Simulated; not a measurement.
# AlSiH3 (triplet): inputs that go wrong at a displaced geometry (v1)

2 inputs are run for AlSiH3 (triplet) as typed; the log has to tell whether the result can be used and what must change.

Program: an electronic-structure code, Gaussian basis. Level of theory: the settings change from run to run. These are calculated values, not measurements.

## 1. The geometry

The geometry is a PBE0/def2-TZVP stationary point (not a proven minimum) with its atoms shifted at random (size 0.040 Å).

5 atoms, charge 0, spin multiplicity 3.

Atoms are counted from 1 here; the program's logs count them from 0.

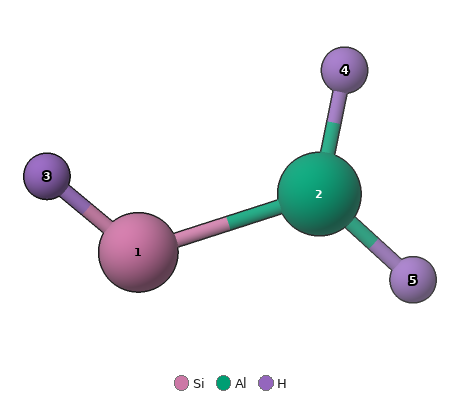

The geometry (silicon pink, aluminium teal, hydrogen purple); atoms are numbered from 1 in the order of the file.

Geometry (Å):

```csv
atom,x (Å),y (Å),z (Å)
Si1,0.0022,-0.0809,1.2086
Al2,0.0014,0.0362,-1.1877
H3,0.0494,1.1408,2.0797
H4,-0.0534,1.4561,-1.9017
H5,-0.0958,-1.3117,-2.0603
```

## 2. Try 1

in.yaml

```yaml
crystal:
  periodic: [false, false, false]
  atoms:
    - {symbol: Si, position_ang: [0.002236, -0.080919, 1.208554]}
    - {symbol: Al, position_ang: [0.001402, 0.036221, -1.187686]}
    - {symbol: H, position_ang: [0.049366, 1.140756, 2.079718]}
    - {symbol: H, position_ang: [-0.053410, 1.456141, -1.901730]}
    - {symbol: H, position_ang: [-0.095795, -1.311748, -2.060285]}
basis:
  gaussian: {orbitals: STO-3G}
magnetization: {spin_polarized: false, initial_magnetization: 2}
correlation: {method: sc_nevpt2, electrons: valence}
```

Run with:

```
> dft run in.yaml --threads 1 --pin off --events-out ev --progress --plain --max-ram 2393MiB
```

Log:

```text
Error: this correlation method needs an active space: name one as the reference
```

Run time: 0.03 s. Hardware: 1 thread of Arm Neoverse N1, shared host.

**Diagnosis.** The run was refused. This method needs an active space and has none. To mend it, add an active_space block.

## 3. Try 2

in.yaml

```yaml
crystal:
  periodic: [false, false, false]
  atoms:
    - {symbol: Si, position_ang: [0.002236, -0.080919, 1.208554]}
    - {symbol: Al, position_ang: [0.001402, 0.036221, -1.187686]}
    - {symbol: H, position_ang: [0.049366, 1.140756, 2.079718]}
    - {symbol: H, position_ang: [-0.053410, 1.456141, -1.901730]}
    - {symbol: H, position_ang: [-0.095795, -1.311748, -2.060285]}
basis:
  gaussian: {orbitals: cc-pVDZ}
magnetization: {spin_polarized: false, initial_magnetization: 2}
correlation: {method: sc_nevpt2, electrons: valence, active_space: {window: {electrons: 2, orbitals: 1}}}
scf: {lower_state_search: light}
```

Same command.

Log:

```text
Functional definition: HF
  name "HF"
  cite "Fock, Z. Phys. 61, 126 (1930) doi:10.1007/BF01340294"
  parent pbe
  exchange = exact_x
  correlation = 0
494 factors; integrals over basis functions are off by at most 1.2e-3 eV
mean field evaluation 1: about -14489.6251 eV, gradient 9.7e0 eV
mean field evaluation 2: about -14489.6274 eV, gradient 9.7e0 eV
mean field evaluation 4: about -14490.6464 eV, gradient 9.6e-1 eV
mean field evaluation 8: about -14490.6777 eV, gradient 2.2e-3 eV
mean field -14490.67769290 eV, -532.5225830801 hartree, gradient 5.5e-6 eV, S^2 2.000000; 0 other end points of the search recorded, 0 dependent functions left out
reference -14490.67769290 eV, -532.5225830801 hartree; 16, 14 occupied and 35, 37 virtual orbitals, 494 factors
Error: 2 electrons in 1 orbitals form no window around the highest filled level of the reference
```

It took 0.57 s on 1 thread of Arm Neoverse N1, shared host.

Diagnosis: The run stopped with an error. The active window can't be built from these electrons and orbitals. Cure: choose counts that fit the spin, the electrons and the basis.

## 4. How the runs ended

```
try                level                ended                                                               cause    time
  1   'sc_nevpt2'/STO-3G              refused                      this method needs an active space and has none  0.03 s
  2  NEVPT2(2,1)/cc-pVDZ  stopped by an error  the active window can't be built from these electrons and orbitals  0.57 s
```

1 refused, 1 stopped by an error.
